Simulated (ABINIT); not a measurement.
# How the form of the self-energy moves the gap of PtSe2 (P-3m1)

How much does the gap of PtSe2 (P-3m1) depend on the approximation to the self-energy?

Main program and level: ABINIT 10.8.3; PBE and many-body steps on it, plane waves.

**1. Set-up**

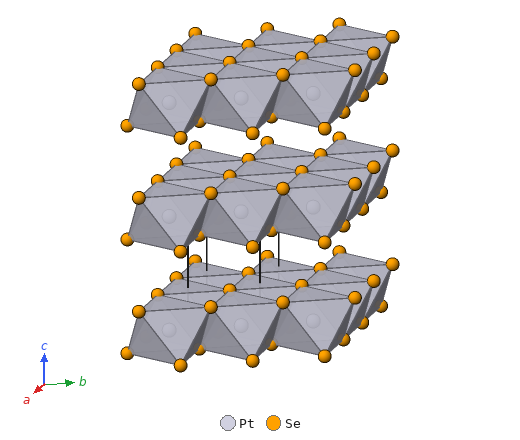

The cell as given, slightly off an axis (platinum light grey, selenium orange). 2×2×2 cells are drawn. Some periodic images of atoms are drawn too.

As a file:

```cif
data_structure
_symmetry_space_group_name_H-M 'P 1'
_symmetry_Int_Tables_number 1
_cell_length_a 3.7173
_cell_length_b 3.7173
_cell_length_c 5.8201
_cell_angle_alpha 90.000
_cell_angle_beta 90.000
_cell_angle_gamma 120.000
_cell_volume 69.65
loop_
_atom_site_label
_atom_site_type_symbol
_atom_site_fract_x
_atom_site_fract_y
_atom_site_fract_z
_atom_site_occupancy
Pt1 Pt 0.00000 0.00000 0.00000 1
Se2 Se 0.66667 0.33333 0.77461 1
Se3 Se 0.33333 0.66667 0.22539 1
```

The cell and positions are those that the Materials Project relaxed with its own functionals (PBE, PBE+U or r2SCAN), kept fixed. Spin-orbit coupling is left out unless a step names it.

**2. Empty states on the mesh, 3×3×2 mesh, 240 bands**

This step: ABINIT 10.8.3; DFT, PBE, plane waves, norm-conserving pseudopotentials.

The sums over transitions need many empty states on a uniform mesh; this step solves for them.

run.abi reads:

```
acell 3*1.0 Angstrom
rprim 
  3.717306547987 0.000000000003 0.000000000000
  -1.858653273996 3.219281904210 0.000000000000
  0.000000000000 0.000000000000 5.820074020000
ntypat 2
znucl 78 34
natom 3
typat 1 2 2
xred 
  0.000000000000 0.000000000000 0.000000000000
  0.666666666667 0.333333333333 0.774611840000
  0.333333333333 0.666666666667 0.225388160000
pp_dirpath "pseudos"
pseudos "Pt.upf, Se.upf"
ecut 39
ngkpt 3 3 2
nshiftk 1
shiftk 0 0 0
kptopt 1
chksymbreak 0
irdden 1
istwfk *1
nband 240
prtvol 0
optdriver 6
gwr_task "HDIAGO"
paral_kgb 0
occopt 1
indata_prefix "in"
outdata_prefix "out"
tmpdata_prefix "tmp"
```

Started as:

```bash
OMP_NUM_THREADS=1 mpirun -n 8 abinit run.abi > log
```

The program printed:

```text
.Version 10.8.3 of ABINIT. v10.8.2 released Aug 2026.

 Symmetries : space group P-3 m 1 (#164); Bravais hP (primitive hexag.)
[... echo of the input left out ...]
== DATASET  1 ==================================================================
-   mpi_nproc: 8, omp_nthreads: 1 (-1 if OMP is not activated)

--- !DatasetInfo
iteration_state: {dtset: 1, }
dimensions: {natom: 3, nkpt: 6, mband: 240, nsppol: 1, nspinor: 1, nspden: 1, mpw: 5484, }
cutoff_energies: {ecut:  39.0, pawecutdg:  -1.0, }
[...]
Indirect band gap semiconductor
 Fundamental gap:     0.737 (eV)
   VBM:     5.965 (eV) at k: [ 0.0000E+00,  0.0000E+00,  0.0000E+00]
   CBM:     6.702 (eV) at k: [ 3.3333E-01,  3.3333E-01,  0.0000E+00]
 Direct gap:         2.097 (eV) at k: [ 3.3333E-01,  0.0000E+00,  5.0000E-01]

== END DATASET(S) ==============================================================
================================================================================

 -outvars: echo values of variables after computation  --------
           etotal      0.0000000000E+00
            nband         240
             nkpt           6
          spgroup         164
 [... the other variables as echoed above ...]

 Calculation completed.
```

Wall time 2.4 min (8 MPI ranks of Intel Xeon Platinum 8259CL at 2.50GHz (Skylake/Cascade Lake), shared host); peak memory 12 GiB.

Numbers from this step:

| Quantity | Value |
| --- | --- |
| gap | 0.7371 eV |
| k of the valence top | 0, 0, 0 |
| k of the conduction bottom | 0.3333, 0.3333, 0 |
| least direct gap | 2.097 eV |
| k points computed | 6 |
| lowest point of the top converged band, above the valence top | 109.3898 eV |

On this mesh the gap is 0.737 eV.

The density comes from a self-consistent run that is not shown.

**3. Screening, 3×3×2 mesh, 232 bands, screening to 190.5 eV**

The RPA dielectric matrix is built and inverted for each q.

This step: RPA screening on PBE, plane waves, norm-conserving pseudopotentials.

run.abi, as its differences from that of step 2:

```diff
@@ -21,10 +21,11 @@
 chksymbreak 0
-irdden 1
 istwfk *1
-nband 240
-prtvol 0
-optdriver 6
-gwr_task "HDIAGO"
-paral_kgb 0
 occopt 1
+irdwfk 1
+optdriver 3
+nband 232
+ecuteps 7
+inclvkb 2
+awtr 1
+symchi 1
 indata_prefix "in"
```

The program printed:

```text
.Version 10.8.3 of ABINIT. v10.8.2 released Aug 2026.

 Symmetries : space group P-3 m 1 (#164); Bravais hP (primitive hexag.)
[... echo of the input left out ...]
== DATASET  1 ==================================================================
-   mpi_nproc: 8, omp_nthreads: 1 (-1 if OMP is not activated)

--- !DatasetInfo
iteration_state: {dtset: 1, }
dimensions: {natom: 3, nkpt: 6, mband: 232, nsppol: 1, nspinor: 1, nspden: 1, mpw: 5484, }
cutoff_energies: {ecut:  39.0, pawecutdg:  -1.0, }
electrons: {nelect:   5.00000000E+01, charge:   0.00000000E+00, occopt:   1.00000000E+00, tsmear:   1.00000000E-02, }

 SCREENING: Calculation of the susceptibility and dielectric matrices

 Based on a program developped by R.W. Godby, V. Olevano, G. Onida, and L. Reining.
 Incorporated in ABINIT by V. Olevano, G.-M. Rignanese, and M. Torrent.
.Using double precision arithmetic ; gwpc =  8

[... cell and pseudopotentials left out ...]
--------------------------------------------------------------------------------

 ==== K-mesh for the wavefunctions ====
 Number of points in the irreducible wedge :     6
[... list of points left out ...]
 Together with 12 symmetry operations and time-reversal symmetry
 yields    18 points in the full Brillouin Zone.

 ==== Q-mesh for the screening function ====
 Number of points in the irreducible wedge :     6
[... list of points left out ...]
 Together with 12 symmetry operations and time-reversal symmetry
 yields    18 points in the full Brillouin Zone.

 setmesh: FFT mesh size selected  =    25x   25x   45
          total number of points  =        28125

 vcoul_init : cutoff-mode = AUXILIARY_FUNCTION
 q-points for optical limit:   1
     1)      0.000010    0.000020    0.000030

- screening: taking advantage of time-reversal symmetry
- Maximum band index for partially occupied states nbvw = 25
- Remaining bands to be divided among processors   nbcw = 207
- Number of bands treated by each node ~25

 Number of electrons calculated from density =   50.0000; Expected =   50.0000
 average of density, n =  0.106379
 r_s =    1.3092
 omega_plasma =   31.4619 [eV]

 calculating chi0 at frequencies [eV] :
  1    0.000000E+00    0.000000E+00
  2    0.000000E+00    3.146186E+01

--------------------------------------------------------------------------------
  q-point number  1        q = ( 0.000000, 0.000000, 0.000000) [r.l.u.]
--------------------------------------------------------------------------------
[... chi0 elements left out ...]
 For q-point:  0.000010 0.000020 0.000030
  dielectric constant =  10.9342
  dielectric constant without local fields =  13.6249

  Average fulfillment of the sum rule on Im[epsilon] for q-point    1 :     80.73  [%]
[... wings left out ...]
  q-point number  2        q = ( 0.333333, 0.000000, 0.000000) [r.l.u.]
--------------------------------------------------------------------------------
[... chi0 elements left out ...]
  Average fulfillment of the sum rule on Im[epsilon] for q-point    2 :     86.08  [%]

 [... 4 further q-points ...]
```

The job ended after 92 s (8 MPI ranks; peak memory 2 GiB; 12 min of CPU time).

Numbers from this step:

```yaml
eps_infinity_with_local_fields_on_this_mesh_along_the_program_s_q_direction: 10.93
the_same_without_local_fields: 13.62
plasma_frequency: 31.46 eV
plane_waves_in_the_screening_matrix: 403
```

Local fields lower ε∞ by 20 %. On a Γ-centred mesh this coarse the value itself is usually too large, while a short band sum pulls it down.

**4. G0W0, Godby-Needs plasmon pole**

The self-energy is evaluated for the states that the input lists, and the levels follow from it, in one-shot runs by the linearised quasiparticle equation.

This step: G0W0 on PBE, plane waves, norm-conserving pseudopotentials.

run.abi, as its differences from that of step 3:

```diff
@@ -24,8 +24,19 @@
 irdwfk 1
-optdriver 3
+optdriver 4
 nband 232
+gwcalctyp 0
+ecutsigx 39
+symsigma 1
+nkptgw 3
+kptgw 
+  0.0000000000 0.0000000000 0.0000000000
+  0.3333333333 0.3333333333 0.0000000000
+  0.3333333333 0.0000000000 0.5000000000
+bdgw 
+  23 27
+  24 27
+  24 27
 ecuteps 7
-inclvkb 2
-awtr 1
-symchi 1
+irdscr 1
+ppmodel 1
 indata_prefix "in"
```

The program printed:

```text
.Version 10.8.3 of ABINIT. v10.8.2 released Aug 2026.

 Symmetries : space group P-3 m 1 (#164); Bravais hP (primitive hexag.)
[... echo of the input left out ...]
== DATASET  1 ==================================================================
-   mpi_nproc: 8, omp_nthreads: 1 (-1 if OMP is not activated)

--- !DatasetInfo
iteration_state: {dtset: 1, }
dimensions: {natom: 3, nkpt: 6, mband: 232, nsppol: 1, nspinor: 1, nspden: 1, mpw: 5484, }
cutoff_energies: {ecut:  39.0, pawecutdg:  -1.0, }
electrons: {nelect:   5.00000000E+01, charge:   0.00000000E+00, occopt:   1.00000000E+00, tsmear:   1.00000000E-02, }

 SIGMA: Calculation of the GW corrections

 Based on a program developped by R.W. Godby, V. Olevano, G. Onida, and L. Reining.
 Incorporated in ABINIT by V. Olevano, G.-M. Rignanese, and M. Torrent.
.Using double precision arithmetic ; gwpc =  8

[... cell and pseudopotentials left out ...]
--------------------------------------------------------------------------------

 ==== K-mesh for the wavefunctions ====
 Number of points in the irreducible wedge :     6
[... list of points left out ...]
 Together with 12 symmetry operations and time-reversal symmetry
 yields    18 points in the full Brillouin Zone.

 ==== Q-mesh for screening function ====
 Number of points in the irreducible wedge :     6
[... list of points left out ...]
 Together with 12 symmetry operations and time-reversal symmetry
 yields    18 points in the full Brillouin Zone.

 vcoul_init : cutoff-mode = AUXILIARY_FUNCTION
 q-points for optical limit:   1
     1)      0.000010    0.000020    0.000030
 setmesh: FFT mesh size selected  =    36x   36x   64
          total number of points  =        82944

 Number of electrons calculated from density =   50.0000; Expected =   50.0000
 average of density, n =  0.106379
 r_s =    1.3092
 omega_plasma =   31.4619 [eV]

 === KS Band Gaps ===
  >>>> For spin  1
   Minimum direct gap =   2.0970 [eV], located at k-point      :   0.3333  0.0000  0.5000
   Fundamental gap    =   0.7371 [eV], Top of valence bands at :   0.0000  0.0000  0.0000
                                       Bottom of conduction at :   0.3333  0.3333  0.0000
 SIGMA fundamental parameters:
 PLASMON POLE MODEL  1
 number of plane-waves for SigmaX                 5467
 number of plane-waves for SigmaC and W            403
 number of plane-waves for wavefunctions          5467
 number of bands                                   232
 number of independent spin polarizations            1
 number of spinorial components                      1
 number of k-points in IBZ                           6
 number of q-points in IBZ                           6
 number of symmetry operations                      12
 number of k-points in BZ                           18
 number of q-points in BZ                           18
 number of frequencies for dSigma/dE                 9
 frequency step for dSigma/dE [eV]                0.25
 number of omega for Sigma on real axis              0
 max omega for Sigma on real axis  [eV]           0.00
 zcut for avoiding poles [eV]                     0.10

 EPSILON^-1 parameters (SCR file):
 dimension of the eps^-1 matrix on file            403
 dimension of the eps^-1 matrix used               403
 number of plane-waves for wavefunctions          5467
 number of bands                                   232
 number of q-points in IBZ                           6
 number of frequencies                               2
 number of real frequencies                          1
 number of imag frequencies                          1

 matrix elements of self-energy operator (all in [eV])

 Perturbative Calculation

--- !SelfEnergy_ee
iteration_state: {dtset: 1, }
kpoint     : [   0.000,    0.000,    0.000, ]
spin       : 1
KS_gap     :    2.260
QP_gap     :    3.390
Delta_QP_KS:    1.129
data: !SigmaeeData |
     Band     E0 <VxcDFT>   SigX SigC(E0)      Z dSigC/dE  Sig(E)    E-E0       E
       23   5.425 -14.511 -17.413   1.416   0.799  -0.252 -15.698  -1.187   4.239
       24   5.425 -14.511 -17.413   1.416   0.799  -0.252 -15.698  -1.187   4.239
       25   5.965 -14.151 -16.488   0.912   0.797  -0.255 -15.286  -1.135   4.830
       26   8.226 -17.113 -14.453  -2.667   0.795  -0.258 -17.119  -0.006   8.220
       27   8.226 -17.113 -14.453  -2.667   0.795  -0.258 -17.119  -0.006   8.220

--- !SelfEnergy_ee
iteration_state: {dtset: 1, }
kpoint     : [   0.333,    0.333,    0.000, ]
spin       : 1
KS_gap     :    2.122
QP_gap     :    2.753
Delta_QP_KS:    0.631
data: !SigmaeeData |
     Band     E0 <VxcDFT>   SigX SigC(E0)      Z dSigC/dE  Sig(E)    E-E0       E
       24   4.581 -17.826 -21.513   3.092   0.787  -0.270 -18.294  -0.469   4.112
[...]
--- !SelfEnergy_ee
iteration_state: {dtset: 1, }
kpoint     : [   0.333,    0.000,    0.500, ]
spin       : 1
KS_gap     :    2.097
QP_gap     :    3.022
Delta_QP_KS:    0.925
data: !SigmaeeData |
     Band     E0 <VxcDFT>   SigX SigC(E0)      Z dSigC/dE  Sig(E)    E-E0       E
[...]
25   5.013 -15.351 -18.423   1.994   0.794  -0.260 -16.206  -0.855   4.158
       26   7.110 -16.854 -14.041  -2.726   0.797  -0.255 -16.785   0.069   7.180
       27   7.794 -16.632 -13.792  -2.832   0.795  -0.257 -16.626   0.005   7.800

== END DATASET(S) ==============================================================
================================================================================

 -outvars: echo values of variables after computation  --------
           etotal      0.0000000000E+00
            nband         232
             nkpt           6
          spgroup         164
 [... the other variables as echoed above ...]

 Calculation completed.
```

The job ended after 38 s (8 MPI ranks; peak memory 1.9 GiB; 5 min of CPU time).

This step gave:

* G0W0 gap on the points computed: 2.035 eV
* starting gap on the mesh: 0.7371 eV
* k of the valence top: 0, 0, 0
* k of the conduction bottom: 0.3333, 0.3333, 0
* Z at the valence top: 0.797
* Z at the conduction bottom: 0.798
* least direct G0W0 gap on the computed points: 2.753 eV

The gap on the mesh goes from 0.74 eV to 2.04 eV, a correction of +1.30 eV.

**5. G0W0, Hybertsen-Louie plasmon pole**

run.abi, as its differences from that of step 4:

```diff
@@ -40,3 +40,3 @@
 irdscr 1
-ppmodel 1
+ppmodel 2
 indata_prefix "in"
```

The program printed:

```text
.Version 10.8.3 of ABINIT. v10.8.2 released Aug 2026.

 Symmetries : space group P-3 m 1 (#164); Bravais hP (primitive hexag.)
[... echo of the input left out ...]
== DATASET  1 ==================================================================
-   mpi_nproc: 8, omp_nthreads: 1 (-1 if OMP is not activated)

--- !DatasetInfo
iteration_state: {dtset: 1, }
dimensions: {natom: 3, nkpt: 6, mband: 232, nsppol: 1, nspinor: 1, nspden: 1, mpw: 5484, }
cutoff_energies: {ecut:  39.0, pawecutdg:  -1.0, }
electrons: {nelect:   5.00000000E+01, charge:   0.00000000E+00, occopt:   1.00000000E+00, tsmear:   1.00000000E-02, }

 SIGMA: Calculation of the GW corrections

 Based on a program developped by R.W. Godby, V. Olevano, G. Onida, and L. Reining.
 Incorporated in ABINIT by V. Olevano, G.-M. Rignanese, and M. Torrent.
.Using double precision arithmetic ; gwpc =  8

[... cell and pseudopotentials left out ...]
--------------------------------------------------------------------------------

 ==== K-mesh for the wavefunctions ====
 Number of points in the irreducible wedge :     6
[... list of points left out ...]
 Together with 12 symmetry operations and time-reversal symmetry
 yields    18 points in the full Brillouin Zone.

 ==== Q-mesh for screening function ====
 Number of points in the irreducible wedge :     6
[... list of points left out ...]
 Together with 12 symmetry operations and time-reversal symmetry
 yields    18 points in the full Brillouin Zone.

 vcoul_init : cutoff-mode = AUXILIARY_FUNCTION
 q-points for optical limit:   1
     1)      0.000010    0.000020    0.000030
 setmesh: FFT mesh size selected  =    36x   36x   64
          total number of points  =        82944

 Number of electrons calculated from density =   50.0000; Expected =   50.0000
[...]
number of plane-waves for wavefunctions          5467
 number of bands                                   232
 number of q-points in IBZ                           6
 number of frequencies                               2
 number of real frequencies                          1
 number of imag frequencies                          1

 matrix elements of self-energy operator (all in [eV])

 Perturbative Calculation

--- !SelfEnergy_ee
iteration_state: {dtset: 1, }
kpoint     : [   0.000,    0.000,    0.000, ]
spin       : 1
KS_gap     :    2.260
QP_gap     :    3.525
Delta_QP_KS:    1.264
data: !SigmaeeData |
     Band     E0 <VxcDFT>   SigX SigC(E0)      Z dSigC/dE  Sig(E)    E-E0       E
       23   5.425 -14.511 -17.413   1.049   0.856  -0.168 -16.097  -1.586   3.839
       24   5.425 -14.511 -17.413   1.049   0.856  -0.168 -16.097  -1.586   3.839
       25   5.965 -14.151 -16.488   0.568   0.856  -0.168 -15.665  -1.514   4.451
[...]
--- !SelfEnergy_ee
iteration_state: {dtset: 1, }
kpoint     : [   0.333,    0.333,    0.000, ]
spin       : 1
KS_gap     :    2.122
QP_gap     :    2.893
Delta_QP_KS:    0.772
data: !SigmaeeData |
     Band     E0 <VxcDFT>   SigX SigC(E0)      Z dSigC/dE  Sig(E)    E-E0       E
[...]
--- !SelfEnergy_ee
iteration_state: {dtset: 1, }
kpoint     : [   0.333,    0.000,    0.500, ]
spin       : 1
KS_gap     :    2.097
QP_gap     :    3.151
Delta_QP_KS:    1.054
data: !SigmaeeData |
     Band     E0 <VxcDFT>   SigX SigC(E0)      Z dSigC/dE  Sig(E)    E-E0       E
[...]
26   7.110 -16.854 -14.041  -3.070   0.855  -0.169 -17.074  -0.220   6.890
       27   7.794 -16.632 -13.792  -3.125   0.855  -0.169 -16.876  -0.245   7.549

== END DATASET(S) ==============================================================
================================================================================

 -outvars: echo values of variables after computation  --------
           etotal      0.0000000000E+00
            nband         232
             nkpt           6
          spgroup         164
 [... the other variables as echoed above ...]

 Calculation completed.
```

Wall time 45 s (8 MPI ranks); peak memory 1.8 GiB; 6 min of CPU time.

Numbers from this step:

| Quantity | Value |
| --- | --- |
| G0W0 gap on the points computed | 2.135 eV |
| starting gap on the mesh | 0.7371 eV |
| k of the valence top | 0, 0, 0 |
| k of the conduction bottom | 0.3333, 0.3333, 0 |
| Z at the valence top | 0.856 |
| Z at the conduction bottom | 0.856 |
| least direct G0W0 gap on the computed points | 2.893 eV |

Against G0W0 in ABINIT (3×3×2 mesh, 232 bands, screening to 190.5 eV, Godby-Needs plasmon pole), the gap moves by +0.100 eV.

**6. G0W0, von der Linden-Horsch plasmon pole**

run.abi, as its differences from that of step 5:

```diff
@@ -40,3 +40,3 @@
 irdscr 1
-ppmodel 2
+ppmodel 3
 indata_prefix "in"
```

The program printed:

```text
.Version 10.8.3 of ABINIT. v10.8.2 released Aug 2026.

 Symmetries : space group P-3 m 1 (#164); Bravais hP (primitive hexag.)
[... echo of the input left out ...]
== DATASET  1 ==================================================================
-   mpi_nproc: 8, omp_nthreads: 1 (-1 if OMP is not activated)

--- !DatasetInfo
iteration_state: {dtset: 1, }
dimensions: {natom: 3, nkpt: 6, mband: 232, nsppol: 1, nspinor: 1, nspden: 1, mpw: 5484, }
cutoff_energies: {ecut:  39.0, pawecutdg:  -1.0, }
[...]
Band     E0 <VxcDFT>   SigX SigC(E0)      Z dSigC/dE  Sig(E)    E-E0       E
[...]
26   7.110 -16.854 -14.041  -3.111   0.857  -0.167 -17.110  -0.256   6.855
       27   7.794 -16.632 -13.792  -3.200   0.857  -0.167 -16.941  -0.309   7.485

== END DATASET(S) ==============================================================
================================================================================

 -outvars: echo values of variables after computation  --------
           etotal      0.0000000000E+00
            nband         232
             nkpt           6
          spgroup         164
 [... the other variables as echoed above ...]

 Calculation completed.
```

It took 24 s on 8 MPI ranks; peak memory 1.7 GiB; 3.1 min of CPU time.

Numbers from this step:

```
G0W0 gap on the points computed              : 2.235 eV
starting gap on the mesh                     : 0.7371 eV
k of the valence top                         : 0, 0, 0
k of the conduction bottom                   : 0.3333, 0.3333, 0
least direct G0W0 gap on the computed points : 2.842 eV
```

Against G0W0 in ABINIT (3×3×2 mesh, 232 bands, screening to 190.5 eV, Godby-Needs plasmon pole), the gap moves by +0.200 eV.

(Continued in part 2 of 2.)

[Paths, hosts, dates, memory and timing lines, banners, echoed tables and standing remarks are left out of the program output.]

[Logs are printed without paths, hosts, clocks, repeated set-up lines and the standing remarks that a program may print on its own settings, such as how far it seeks lower states.]

[Runs of the session that timed out or met a known fault of the program may be left out.]

[Hosts, paths, dates, database ids (printed as entryN), source tags and the programs' standing remarks are cut or masked in the printed files.]

[G0W0 gaps are taken among the corrected bands and points alone; a level outside them can change the order at an edge.]

[Where the unnamed code stands beside ABINIT at settings called matched, ABINIT's density can come from a denser mesh and the files from another edition; pairs whose starting gaps differed by over 0.03 eV were left out, so agreement reads better than it is.]
